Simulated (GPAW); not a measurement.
# LiFeN: what the fields show

```yaml
crystal:
  lattice:
    - [3.10060, 0.00000, 0.00000]
    - [-1.55030, 2.68520, 0.00000]
    - [0.00000, 0.00000, 4.14534]
  atoms:
    - { symbol: Fe, position: [0.00000, 0.00000, 0.50000] }
    - { symbol: N, position: [0.66667, 0.33333, 0.50000] }
    - { symbol: Li, position: [0.66667, 0.33333, 0.00000] }
```

Space group P-6m2; a structure from a database of computed crystals, not necessarily the ambient phase; spin-polarised.

These are results of GPAW, GPAW Kohn-Sham DFT of a periodic cell, PBE, GPAW PAW data sets (gpaw-data 1.2.1), not measurements.

The density is the valence pseudo-density of a PAW calculation; it isn't the true density close to the nuclei.

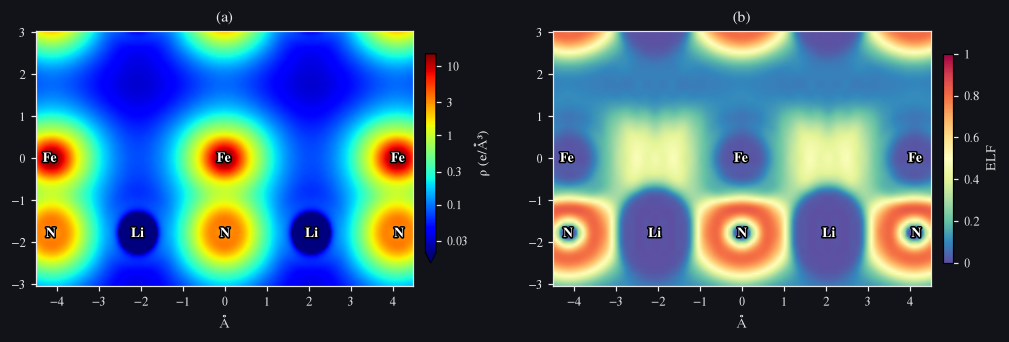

Figure 1. (a) valence electron density; (b) ELF on the (110) plane of the conventional cell.

Q: Interpret the plot.

A: The plane passes through Fe, N and Li nuclei.
Fe–N (1.79 Å): ρ at the midpoint is about 1 e/Å³; the ELF peaks at about 0.85 in the valence shell of N, 0.6 Å from its nucleus, and is about 0.35 at the midpoint.
Li–N (2.07 Å): ρ at the midpoint is about 0.3 e/Å³; the ELF peaks at about 0.80 in the valence shell of N, 0.6 Å from its nucleus, and falls to about 0 next to Li: an ionic contact with no shared pair.
Between the atoms the lowest density in this plane is 0.03 e/Å³.

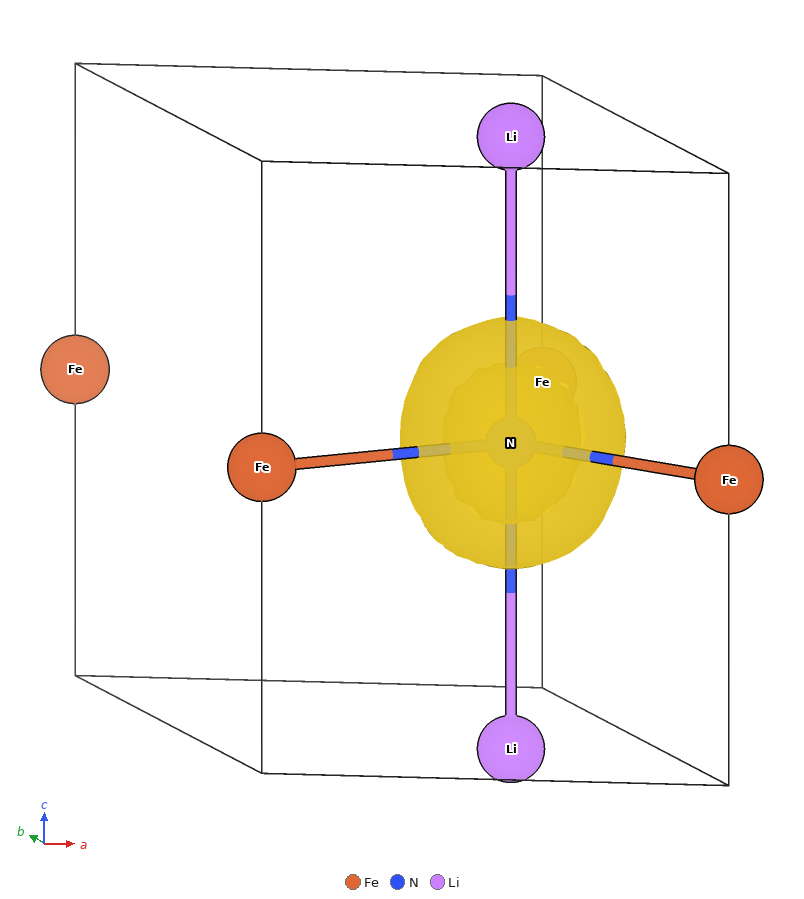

Figure 2. Isosurface of the electron localisation function at 0.75 (yellow), seen slightly off an axis. Only the valence region is drawn (cores and ρ < 0.01 e/Å³ removed). Sticks mark near contacts.

Q: Describe the localisation domains.

A: The surface consists of one region wrapped around N (its valence shell), counted in one cell of 3 atoms. Any copies at cell faces, edges or corners count once.

Timing: the PBE single point behind this (3 atoms in its input) took 2 min of wall time on one thread of Arm Neoverse V2. The host was shared with other jobs, which can slow a run.
